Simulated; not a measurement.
**Run report: Ba, single-point calculation**

System: Ba (I4/mmm, 1 atom in the cell).
Method: DFT PBE, scalar-relativistic, plane waves, PAW, no spin polarisation.

The structure derives from a Materials Project entry. Figures and captions count atoms from 1; the log counts them from 0 in places.

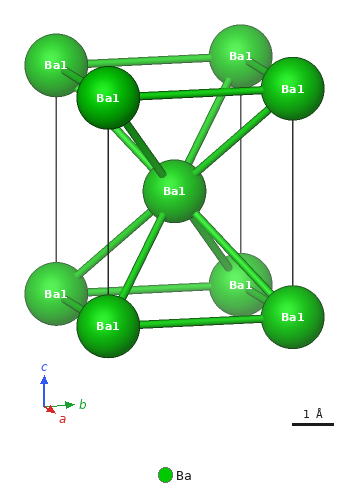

The structure (ball-and-stick view of the cell 2 times as large as that of the calculation, set on its symmetry axes, seen slightly off an axis; atoms are numbered from 1 in the order of the input).

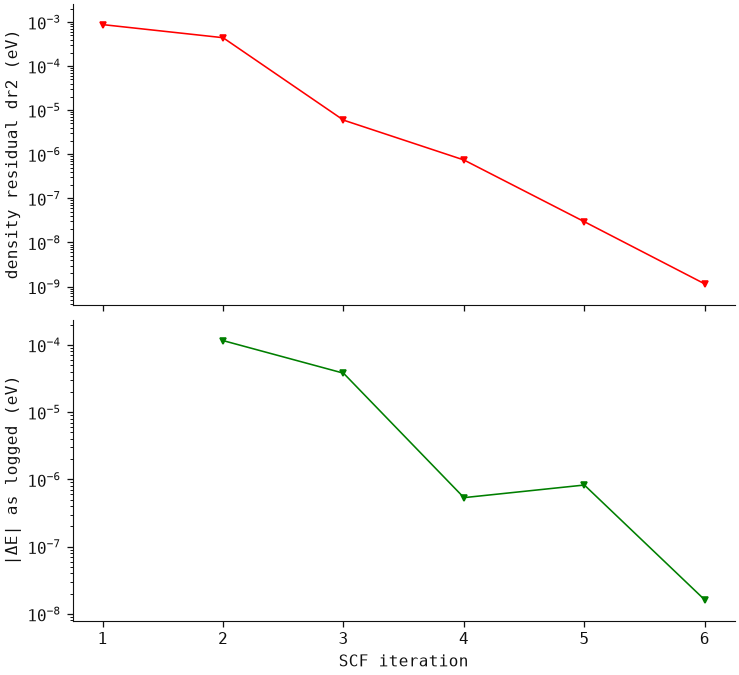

Convergence of the self-consistent field: density residual dr2 and size of the energy change against the SCF iteration. The residual falls at every step.

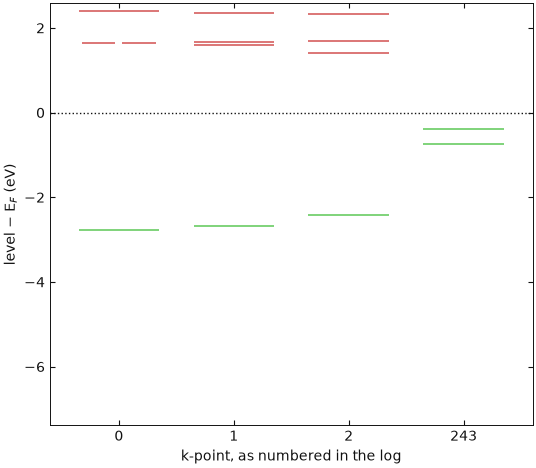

Kohn–Sham levels near the Fermi level (dotted) at the few k-points that the log prints; levels within 0.02 eV of each other stand side by side. The system is metallic on the full mesh.

These pictures come from the run below.

Input
```yaml
crystal:
  lattice:
    - [0.0, 3.3099569061, 2.8363020728]
    - [3.3099569061, 0.0, 2.8363020728]
    - [3.3099569061, 3.3099569061, 0.0]
  atoms:
    - { symbol: Ba, position: [0.0, 0.0, 0.0] }
basis:
  ecutwfc: 420
kpoints:
  mp_grid: { grid: [14, 14, 14] }
hamiltonian:
  xc: pbe
scf:
  occupations: { method: gaussian, width: 0.15 }
output:
  forces: true
  stress: true
  eigenvalues: true
```

Launched with:
```bash
dft run input.yaml --threads 1 --pin off --max-ram 2048MiB --backend cpu --events-out ev --progress --plain --runs-dir out
```

What the program printed
```
Engine: dft, x86_64-unknown-linux-gnu
Pseudopotentials: kind: paw
Pseudopotential: Ba, paw, valence charge 10, recommended cutoff 420 eV (normal), Ba.paw
Functional definition: PBE
  parameter kappa = 0.804
  parameter beta = 0.06672455060314922
  exchange = pbe_x(kappa = kappa, mu = beta*pi^2/3)
  correlation = pbe_c(beta = beta)
Crystal: 1 atoms, lattice volume = 62.148 Å³
Basis set: ecut = 420 eV, 1225 PW (Γ), exchange–correlation on 60×60×64 points (8 copies of the dense FFT grid, shifted against one another)
Bands: 9, of which v1, the nominal top of the filled ones, is band 5 counted from 1 (4 counted from 0)
Symmetry: 16 space group operations
Space group: I4/mmm (ITA 139), of the structure as read, at distance tolerance 4.0e-5 Å
k-points: 244 of 2744
Non-local potential: Ba, projectors of the file, l = 0: 3, l = 1: 2, l = 2: 2, l = 3: 2
PAW form: soft (Blöchl's): semilocal exchange-correlation on the pseudo side does not see the compensation charge
PAW one-centre angular grid: Ba, 194 points (default); XC on 64 Gauss nodes
Initial density: superposition of atomic densities (neutral atoms: chi_scale 0, normalization atom), corrected by the library's trained network
Initial wavefunctions: pseudopotential atomic-orbital guess
Functional: x = pbe(κ = 0.804, μ = 0.2195149727645171), c = pbe(β = 0.06672455060314922)
SCF iter   1: F=—  HF=-5949.533686 eV  |F-HF|=—  |Δ(HF+E_count)|=         —  Δρ=1.02e-3  dr2=8.72e-4  ethr=1.77e-3  ⟨swp⟩=7.2  Hψ=20966  notcnv=0
preconditioner: auto → Kerker (q_TF=auto, 2.012 Å⁻¹)  [metal: Δε(μ)=0.020 eV  Ē_g=2.775 eV  σ=0.150 eV  W_gap=0.07  n_scr=12 (ndim 8)  ℏωp=6.7 eV  f_vac=0.000  D(μ)=1.37/eV (n_scr^D=12)]
SCF iter   2: F=—  HF=-5949.533802 eV  |F-HF|=—  |Δ(HF+E_count)|=   1.16e-4  Δρ=6.92e-4  dr2=4.40e-4  ethr=8.72e-6  ⟨swp⟩=2.3  Hψ=4989  notcnv=0
SCF iter   3: F=—  HF=-5949.533840 eV  |F-HF|=—  |Δ(HF+E_count)|=   3.80e-5  Δρ=9.66e-5  dr2=5.95e-6  ethr=4.40e-6  ⟨swp⟩=2.9  Hψ=3359  notcnv=0
SCF iter   4: F=—  HF=-5949.533841 eV  |F-HF|=—  |Δ(HF+E_count)|=   5.35e-7  Δρ=4.55e-5  dr2=7.43e-7  ethr=5.95e-8  ⟨swp⟩=2.0  Hψ=3390  notcnv=0
iter 5 did not close the SCF: its close was put off for the readings that it lacked (scf_convergence_deferred on its scf_iter line)
SCF iter   5: F=-5949.533841 eV  HF=-5949.533841 eV  |F-HF|=1.42e-8  |Δ(HF+E_count)|=   8.24e-7  Δρ=6.51e-6  dr2=2.96e-8  ethr=7.43e-9  ⟨swp⟩=3.0  Hψ=3330  notcnv=0
SCF iter   6: F=-5949.533841 eV  HF=-5949.533841 eV  |F-HF|=1.16e-9  |Δ(HF+E_count)|=   1.61e-8  Δρ=1.22e-6  dr2=1.15e-9  ethr=2.96e-10  ⟨swp⟩=3.2  Hψ=8256  notcnv=0
SCF 1 converged in 6 iterations: F = -5949.533841 eV  dr2 = 1.15e-9
  greatest PAW one-centre occupation: 0.959 electrons in one spin orbital (limit 2), on the Ba atom at site 0 (counted from 0), in its partial waves of l = 0
SCF converged after 6 iterations
Free energy (F): -5949.533841 eV
Harris-Foulkes:  -5949.533841 eV  (|F-HF|=1.16e-9)
Internal energy: -5949.518383 eV  (E = F + TS)
E sigma→0 (E₀):  -5949.526112 eV
Entropy (-TS):   -0.015459 eV (-15.459 meV/atom)
Fermi energy:    5.968445 eV
--- Per-component energies (eV) ---
  E_band       = -83.621322
  E_kinetic    = 166.514462
  E_local      = -373.818298  (includes V_loc(G=0)·N_el)
  E_nonlocal   = 57.137742
  E_hartree    = 117.982789
  E_xc         = -166.552408
  E_vxc        = -133.639309  (∫ρ·V_xc dr)
  E_paw        = -5225.842852  (= ΣΔE_a)
  E_vpaw       = -35.781415  (= ΣTr[D̂ρ^β])
  E_aug_tail   = -0.000002  (compensation charges beyond the density's cutoff)
  E_ewald      = -524.939817
  E_smearing   = -0.015459  (= −TS)
  E_closure    = 0.000000  (closes the sum)
  Σ components = -5949.533841   (vs F -5949.533841, Δ=0.00e0)
--- Forces (eV/Å), atoms counted from 1 ---
  atom   1  Ba    -0.00000000     0.00000000     0.00000000
  max |Σ_I F_I| component: 9.86e-32 eV/Å
--- Stress (GPa, compression-positive) ---
        0.344769       0.000000       0.000000
        0.000000       0.344769       0.000000
        0.000000       0.000000       0.056630
  P = ⅓ Tr σ = 0.2487 GPa (2.487 kbar)
--- Band table (eV; the first three rows and the last of 244) ---
  k-point 0: bands = ["-22.8993", "-7.8459", "-7.8450", "-7.8450", "3.1892", "7.6090", "7.6090", "8.3673", "8.6305"]
  k-point 1: bands = ["-22.8972", "-7.8713", "-7.8507", "-7.8464", "3.2823", "7.5591", "7.6393", "8.3119", "8.5979"]
  k-point 2: bands = ["-22.8911", "-7.9426", "-7.8665", "-7.8487", "3.5479", "7.3675", "7.6673", "8.2927", "8.6045"]
  k-point 243: bands = ["-22.8270", "-8.2759", "-8.0971", "-8.0971", "5.2285", "5.5842", "8.9121", "10.5216", "10.5216"]
```

Key numbers

| quantity | value |
| --- | --- |
| outcome | converged |
| space group (tolerance 0.01 Å) | I4/mmm (139) |
| electrons treated | 10 |
| free energy | −5949.5338 eV |
| Fermi energy | 5.968 eV |
| gap on the k-point mesh | none (metallic) |
| pressure | 0.25 GPa |
| largest force (length of the vector) | under 0.001 eV/Å |
| hardware | 1 thread of AMD EPYC (Zen 3), 128 GiB of memory available, shared host |
| wall time | 8.6 s |
| peak memory | 0.55 GiB |
